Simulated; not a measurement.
# C₂H₇AlO: molecular dynamics (part 1 of 2)

The run: molecular dynamics of C₂H₇AlO. Method and program: RKS BLYP-d3bj/6-31G*.

The geometry comes from this level: PBE0-D4/def2-TZVP. Figures and captions count atoms from 1; the log counts them from 0 in places.

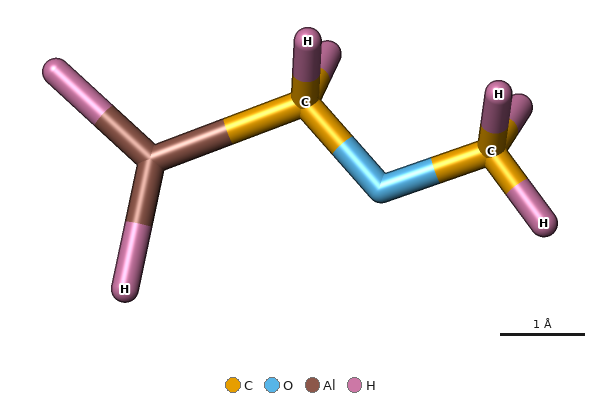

Fig. 1: The starting structure (stick view, seen on its broad side). Sticks mark near contacts.

**Input**
```yaml
crystal:
  periodic: [false, false, false]
  atoms:
    - {symbol: C, position_ang: [-0.249938, 1.841615, 0.240270]}
    - {symbol: O, position_ang: [0.092658, 0.692626, -0.484025]}
    - {symbol: C, position_ang: [-0.034699, -0.489856, 0.275528]}
    - {symbol: Al, position_ang: [0.458765, -2.076388, -0.784608]}
    - {symbol: H, position_ang: [0.395707, 1.966820, 1.121318]}
    - {symbol: H, position_ang: [-0.123652, 2.702056, -0.418662]}
    - {symbol: H, position_ang: [-1.293867, 1.802454, 0.582977]}
    - {symbol: H, position_ang: [0.591169, -0.439665, 1.186456]}
    - {symbol: H, position_ang: [-1.067232, -0.601281, 0.656855]}
    - {symbol: H, position_ang: [0.933432, -1.964555, -2.292274]}
    - {symbol: H, position_ang: [0.362858, -3.490726, -0.063235]}
basis:
  gaussian: {orbitals: "6-31G*"}
hamiltonian: {xc: {name: BLYP}, dispersion: d3bj}
md: {timestep: 2 fs, n_steps: 20, ensemble: nvt_langevin, temperature: 1000, initial_velocities: maxwell_boltzmann, friction: 0.01, seed: 952}
```

Command:
```bash
dft run in.yaml --threads 2 --pin off --events-out ev --progress --plain --max-ram 4352MiB
```

**Log**
```
Functional definition: BLYP
  name "BLYP"
  cite "Becke, Phys. Rev. A 38, 3098 (1988) doi:10.1103/PhysRevA.38.3098"
  cite "Lee, Yang & Parr, Phys. Rev. B 37, 785 (1988) doi:10.1103/PhysRevB.37.785"
  parameter beta = 0.0042
  parameter a = 0.04918
  parameter b = 0.132
  parameter c = 0.2533
  parameter d = 0.349
  exchange = b88_x(beta = beta)
  correlation = lyp_c(a = a, b = b, c = c, d = d)
989 factors; their error is unknown
mean field evaluation 1: about -10820.2892 eV, gradient 5.8e1 eV
mean field evaluation 2: about -10753.3952 eV, gradient 1.5e2 eV
mean field evaluation 4: about -10828.1263 eV, gradient 1.0e1 eV
mean field evaluation 8: about -10828.5193 eV, gradient 6.0e-2 eV
mean field evaluation 16: about -10828.4695 eV, gradient 7.5e-5 eV
mean field -10828.46949518 eV, -397.9389141475 hartree, gradient 7.5e-5 eV, S^2 0.000000; 0 other end points of the search recorded, 0 dependent functions left out
the calculation of the forces begins
reference -10828.46986408 eV, -397.9389277045 hartree; 20, 20 occupied and 58, 58 virtual orbitals, 989 factors
md step     0: t =     0.00 fs  T =   909.1 K  F+E_penalty+E_count = -10828.83614700 eV  E_kin = 1.292600 eV  (26 SCF iters)
these checks for a lower state are left out or cut short: starts, cluster_reference, orbital_swaps, neighbouring_geometries, increment
989 factors; their error is unknown
mean field -10828.23743596 eV, -397.9303861287 hartree, gradient 1.3e-5 eV, S^2 0.000000; 0 other end points of the search recorded, 0 dependent functions left out
[... from here on the field's lines of each further geometry are left out, up to the last ...]
md step     1: t =     2.00 fs  T =   815.8 K  F+E_penalty+E_count = -10828.60239831 eV  E_kin = 1.160012 eV  (28 SCF iters, 5 dispersion substeps)
md step     2: t =     4.00 fs  T =   615.9 K  F+E_penalty+E_count = -10828.24268831 eV  E_kin = 0.875711 eV  (28 SCF iters, 5 dispersion substeps)
md step     3: t =     6.00 fs  T =   447.0 K  F+E_penalty+E_count = -10828.00834843 eV  E_kin = 0.635616 eV  (29 SCF iters, 5 dispersion substeps)
md step     4: t =     8.00 fs  T =   419.6 K  F+E_penalty+E_count = -10828.08102050 eV  E_kin = 0.596677 eV  (28 SCF iters, 5 dispersion substeps)
md step     5: t =    10.00 fs  T =   560.7 K  F+E_penalty+E_count = -10828.28221516 eV  E_kin = 0.797247 eV  (29 SCF iters, 5 dispersion substeps)
md step     6: t =    12.00 fs  T =   577.2 K  F+E_penalty+E_count = -10828.36682041 eV  E_kin = 0.820699 eV  (28 SCF iters, 5 dispersion substeps)
md step     7: t =    14.00 fs  T =   533.0 K  F+E_penalty+E_count = -10828.30293590 eV  E_kin = 0.757824 eV  (28 SCF iters, 5 dispersion substeps)
md step     8: t =    16.00 fs  T =   563.0 K  F+E_penalty+E_count = -10828.25643666 eV  E_kin = 0.800557 eV  (30 SCF iters, 5 dispersion substeps)
md step     9: t =    18.00 fs  T =   548.1 K  F+E_penalty+E_count = -10828.20709232 eV  E_kin = 0.779371 eV  (29 SCF iters, 5 dispersion substeps)
md step    10: t =    20.00 fs  T =   587.5 K  F+E_penalty+E_count = -10828.23633773 eV  E_kin = 0.835375 eV  (30 SCF iters, 5 dispersion substeps)
md step    11: t =    22.00 fs  T =   703.7 K  F+E_penalty+E_count = -10828.23039177 eV  E_kin = 1.000626 eV  (28 SCF iters, 5 dispersion substeps)
md step    12: t =    24.00 fs  T =   707.4 K  F+E_penalty+E_count = -10828.19999198 eV  E_kin = 1.005846 eV  (29 SCF iters, 5 dispersion substeps)
md step    13: t =    26.00 fs  T =   834.4 K  F+E_penalty+E_count = -10828.40604569 eV  E_kin = 1.186409 eV  (28 SCF iters, 5 dispersion substeps)
md step    14: t =    28.00 fs  T =   706.3 K  F+E_penalty+E_count = -10828.18822766 eV  E_kin = 1.004288 eV  (28 SCF iters, 5 dispersion substeps)
md step    15: t =    30.00 fs  T =   552.5 K  F+E_penalty+E_count = -10827.96234238 eV  E_kin = 0.785550 eV  (29 SCF iters, 5 dispersion substeps)
md step    16: t =    32.00 fs  T =   630.3 K  F+E_penalty+E_count = -10828.11825563 eV  E_kin = 0.896166 eV  (28 SCF iters, 5 dispersion substeps)
md step    17: t =    34.00 fs  T =   545.7 K  F+E_penalty+E_count = -10827.97127713 eV  E_kin = 0.775927 eV  (28 SCF iters, 5 dispersion substeps)
md step    18: t =    36.00 fs  T =   478.5 K  F+E_penalty+E_count = -10827.75520883 eV  E_kin = 0.680290 eV  (27 SCF iters, 5 dispersion substeps)
md step    19: t =    38.00 fs  T =   543.2 K  F+E_penalty+E_count = -10827.92255452 eV  E_kin = 0.772414 eV  (29 SCF iters, 5 dispersion substeps)
the calculation of the forces begins
reference -10827.40963729 eV, -397.8999650885 hartree; 20, 20 occupied and 58, 58 virtual orbitals, 989 factors
989 factors; their error is unknown
mean field evaluation 192: about -10827.4093 eV, gradient 7.9e-5 eV
mean field -10827.40926958 eV, -397.8999515754 hartree, gradient 1.5e-5 eV, S^2 0.000000; 1 other end points of the search recorded, 0 dependent functions left out
the calculation of the forces begins
reference -10827.40963729 eV, -397.8999650885 hartree; 20, 20 occupied and 58, 58 virtual orbitals, 989 factors
md step    20: t =    40.00 fs  T =   477.8 K  F+E_penalty+E_count = -10827.77557090 eV  E_kin = 0.679415 eV  (28 SCF iters, 5 dispersion substeps)
```

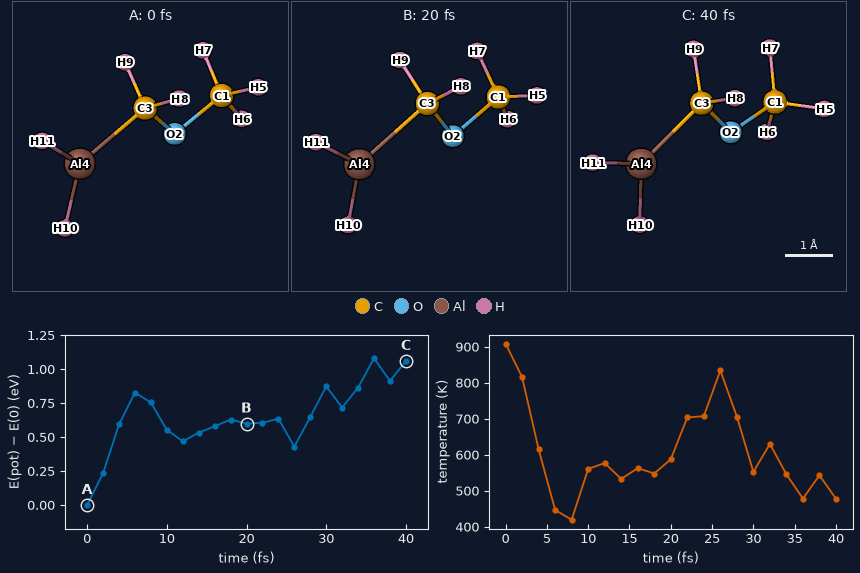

Fig. 2: Frames of the molecular dynamics (ball-and-stick, seen at a tilt) above the curves, on which the letters mark them. The trajectory kept here has 21 frames over 40 fs. The temperature starts at 909 K, ranges from 420 to 909 K and averages 615 K over the second half. The potential energy ends 1.061 eV above its first value. After an unweighted best fit of the last frame on the first, the root-mean-square displacement is 0.43 Å.

```
Total energy: -10827.77593861 eV, -397.9134264136 hartree
Atom 0 at     0.168915     1.845311    -0.002838 Å, force    -1.004590     0.782210     0.421491 eV/Å
Atom 1 at     0.375908     0.520599    -0.398802 Å, force     0.456575    -1.032011     0.082248 eV/Å
Atom 2 at    -0.066500    -0.581065     0.374187 Å, force    -1.084783     1.253114     3.818700 eV/Å
Atom 3 at     0.306631    -2.008593    -0.816029 Å, force     0.323221    -0.142884    -2.638471 eV/Å
Atom 4 at     0.966584     2.364949     0.539594 Å, force     0.721619    -0.429792     0.622628 eV/Å
Atom 5 at     0.246101     2.242269    -1.019229 Å, force    -1.019013     1.396567     0.076846 eV/Å
Atom 6 at    -0.785881     2.024418     0.671369 Å, force     1.016814    -0.315507    -1.619855 eV/Å
Atom 7 at     0.592948    -0.763038     1.351647 Å, force    -0.644939     0.390877    -1.156457 eV/Å
Atom 8 at    -1.121005    -0.306092     0.898685 Å, force     1.580777    -0.819853    -1.144372 eV/Å
Atom 9 at     0.853671    -1.420582    -2.383794 Å, force    -0.360877    -0.699191     1.300607 eV/Å
Atom 10 at     0.091402    -3.548342    -0.590055 Å, force     0.015196    -0.383529     0.236635 eV/Å
Dipole moment:    -0.083526     0.125641     0.344160 e Å
```

**Trajectory as extended XYZ (Å, eV, eV/Å), 19 of the 21 frames kept, from step=0 to step=20**
```
11
Properties=species:S:1:pos:R:3:forces:R:3 step=0 time_fs=0.0 energy=-10828.83615 temperature=909.1
C    -0.2499    1.8416    0.2403   -0.0922   0.3215   0.1922
O     0.0927    0.6926   -0.4840    0.3130   0.0153  -0.9863
C    -0.0347   -0.4899    0.2755   -0.0033  -0.4355   0.1427
Al    0.4588   -2.0764   -0.7846    0.0335  -0.0776  -0.0799
H     0.3957    1.9668    1.1213    0.2016   0.0974   0.3515
H    -0.1237    2.7021   -0.4187    0.0419   0.2788  -0.2169
H    -1.2939    1.8025    0.5830   -0.3802   0.0409   0.1659
H     0.5912   -0.4397    1.1865    0.1894  -0.0126   0.3481
H    -1.0672   -0.6013    0.6569   -0.3494  -0.0648   0.1762
H     0.9334   -1.9646   -2.2923    0.0524  -0.0053  -0.1618
H     0.3629   -3.4907   -0.0632   -0.0068  -0.1581   0.0683
11
Properties=species:S:1:pos:R:3:forces:R:3 step=1 time_fs=2.0 energy=-10828.60240 temperature=815.8
C    -0.2496    1.8283    0.2393    0.4637   0.4094   0.7640
O     0.1189    0.6887   -0.4897    0.1131  -0.2329  -0.1211
C    -0.0319   -0.4951    0.3113    0.4246   0.0786  -0.4912
Al    0.4427   -2.0776   -0.7901    0.4889   0.0375  -0.8779
H     0.4365    2.0835    1.0979   -0.4321  -0.5726  -0.0512
H    -0.1258    2.6315   -0.4259    0.2452   1.5771  -1.3423
H    -1.3065    1.8826    0.5396   -0.2758  -0.4824   0.4177
H     0.5998   -0.3752    1.2256   -0.3733  -0.3229   0.1023
H    -1.0981   -0.5634    0.5766   -0.2675  -0.2359   0.6356
H     0.9743   -1.9313   -2.4121   -0.3982  -0.1586   1.1122
H     0.3205   -3.4762   -0.0163    0.0114  -0.0973  -0.1482
11
Properties=species:S:1:pos:R:3:forces:R:3 step=2 time_fs=4.0 energy=-10828.24269 temperature=615.9
C    -0.2459    1.8160    0.2386    0.9776   2.2859  -0.3340
O     0.1456    0.6827   -0.4961   -0.1042  -0.4066   0.6895
C    -0.0261   -0.5055    0.3434   -0.2174   0.6363  -0.5977
Al    0.4284   -2.0807   -0.7964    0.6911   0.1570  -0.9653
H     0.4718    2.1719    1.0750   -0.9011  -1.0612  -0.4357
H    -0.1321    2.6186   -0.4835    0.1781   0.6732  -0.5359
H    -1.3143    1.9512    0.5090   -0.0017  -0.9198   0.5034
H     0.5746   -0.3120    1.2858   -0.7143  -0.6266  -0.3187
H    -1.1453   -0.5266    0.5282    0.6826  -0.3749   0.6775
H     1.0029   -1.9065   -2.4885   -0.6084  -0.2379   1.6089
H     0.2807   -3.4588    0.0187    0.0176  -0.1254  -0.2919
11
Properties=species:S:1:pos:R:3:forces:R:3 step=3 time_fs=6.0 energy=-10828.00835 temperature=447.0
C    -0.2369    1.8088    0.2356    0.6162   3.5201  -2.0221
O     0.1752    0.6708   -0.5013   -0.3369  -0.2817   1.3099
C    -0.0194   -0.5124    0.3697   -0.7840   0.9420  -0.5361
Al    0.4165   -2.0841   -0.8042    0.7278   0.2901  -0.6757
H     0.4755    2.2176    1.0296   -0.6657  -1.1212  -0.1395
H    -0.1406    2.6320   -0.5495    0.0762  -0.4228   0.5161
H    -1.3202    1.9843    0.4939    0.4300  -1.1827   0.4174
H     0.5212   -0.2638    1.3508   -0.7166  -0.8481  -0.7162
H    -1.1755   -0.5068    0.5148    1.3016  -0.4519   0.5699
H     1.0085   -1.8950   -2.4967   -0.6616  -0.2601   1.6510
H     0.2427   -3.4434    0.0377    0.0131  -0.1838  -0.3749
11
Properties=species:S:1:pos:R:3:forces:R:3 step=4 time_fs=8.0 energy=-10828.08102 temperature=419.6
C    -0.2256    1.8107    0.2296   -0.2327   2.9010  -3.4024
O     0.2044    0.6535   -0.5034   -0.5256   0.0932   1.7114
C    -0.0162   -0.5111    0.3921   -0.7936   0.6015  -1.1034
Al    0.4069   -2.0849   -0.8129    0.6351   0.4037  -0.1782
H     0.4561    2.2172    0.9779    0.2410  -0.6475   0.8638
H    -0.1462    2.6266   -0.5796    0.0684  -0.5725   0.6816
H    -1.3136    1.9739    0.4849    0.5106  -1.1840   0.3818
H     0.4480   -0.2555    1.3845   -0.1871  -0.7226  -0.3773
H    -1.1579   -0.5070    0.5212    0.8643  -0.4139   0.4430
H     0.9841   -1.8891   -2.4578   -0.5903  -0.2484   1.4094
H     0.2116   -3.4366    0.0393    0.0099  -0.2104  -0.4295
11
Properties=species:S:1:pos:R:3:forces:R:3 step=6 time_fs=12.0 energy=-10828.36682 temperature=577.2
C    -0.2043    1.8430    0.1998    0.4652  -0.5465  -0.8618
O     0.2550    0.6138   -0.4984   -0.8290   0.9372   2.2494
C    -0.0167   -0.5052    0.4279    0.6907  -0.6097  -2.3537
Al    0.3998   -2.0789   -0.8306   -0.1771   0.1723   2.0974
H     0.4900    2.1866    0.9992   -0.2691  -0.5351   0.1491
H    -0.1358    2.5726   -0.5702    0.0187   1.1878  -0.9439
H    -1.2738    1.8308    0.5220    0.4167  -0.4441   0.1606
H     0.3201   -0.3296    1.4429    0.9360  -0.0277   0.5357
H    -1.0824   -0.5705    0.5664   -1.4258  -0.1062   0.0583
H     0.8700   -1.8717   -2.2966    0.0968  -0.0362  -0.5161
H     0.1321   -3.4600    0.0034    0.0770   0.0082  -0.5751
```

The run behind this (11 atoms in its input) needed 31 s (wall time) on 2 threads of Arm Neoverse V1. The host was shared, and the program was a development build.
